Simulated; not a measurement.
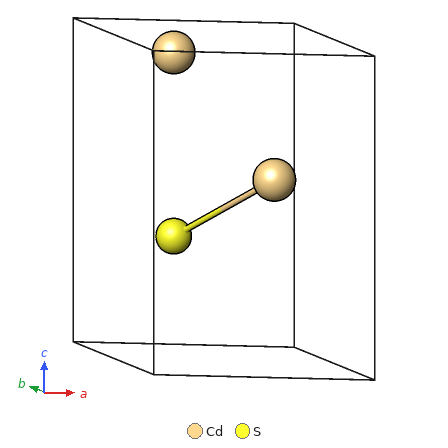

System: Cd₂S, space group P3m1 (No. 156). The picture shows the conventional cell.

Structure:
```cif
data_structure
_symmetry_space_group_name_H-M 'P 1'
_symmetry_Int_Tables_number 1
_cell_length_a 3.9627
_cell_length_b 3.9627
_cell_length_c 5.8092
_cell_angle_alpha 90.000
_cell_angle_beta 90.000
_cell_angle_gamma 120.000
_cell_volume 79.00
loop_
_atom_site_label
_atom_site_type_symbol
_atom_site_fract_x
_atom_site_fract_y
_atom_site_fract_z
_atom_site_occupancy
Cd1 Cd 0.33333 0.66667 0.93272 1
Cd2 Cd 0.66667 0.33333 0.57873 1
S1 S 0.33333 0.66667 0.36571 1
```

Calculation: all-electron LAPW DFT, no spin polarisation; energies at scaled volumes of the given cell, shape and fractions fixed, counted from the fit's minimum, third-order Birch-Murnaghan fit. Level: PBE.

k mesh 8×8×5; occupations Fermi–Dirac; smearing width 0.05 eV; potentials all electron LAPW, scalar relativistic; program settings basis error eV/atom 0.001.

Describe the result: the energy and pressure against volume. The volume takes the values 24.75, 25.28, 25.81, 26.33, 26.86, 27.39, 27.91 Å³/atom.

A third-order Birch–Murnaghan fit gives V0 = 26.27 Å³/atom, B0 = 42.8 GPa and B′ = 4.8. The energy is 13.09 meV/atom at volume 24.75 Å³/atom and 12.23 meV/atom at 27.91 Å³/atom; the lowest computed point is at volume 26.33 Å³/atom (0.02 meV/atom). The pressure falls from 2.94 GPa at volume 24.75 Å³/atom to −2.24 GPa at 27.91 Å³/atom, and changes sign near 26.27 Å³/atom.

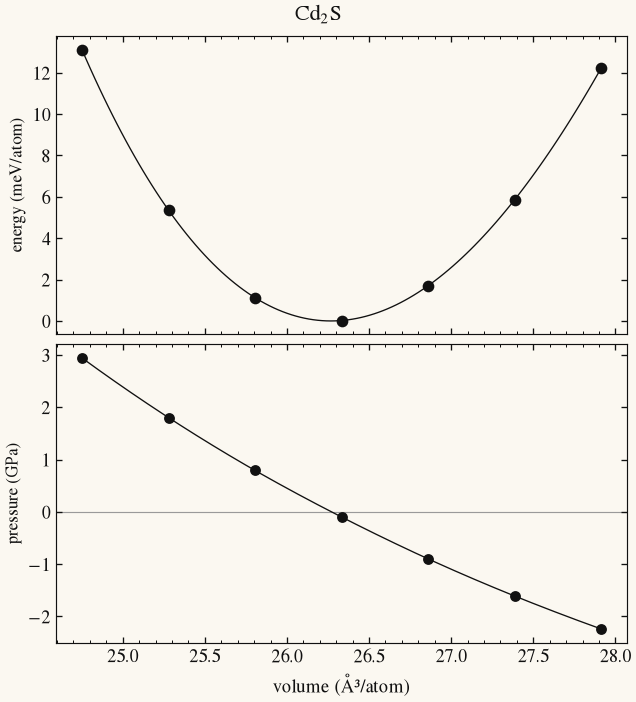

Limits of the calculation: shape and atomic fractions are frozen while scaling, which makes layered, chain and framework solids too stiff.

The PBE equation of state behind this (3 atoms in its input) took 2.3 min of wall time on 2 threads of Arm Neoverse V2. The host was shared, so the time is rough. The program was a development build.
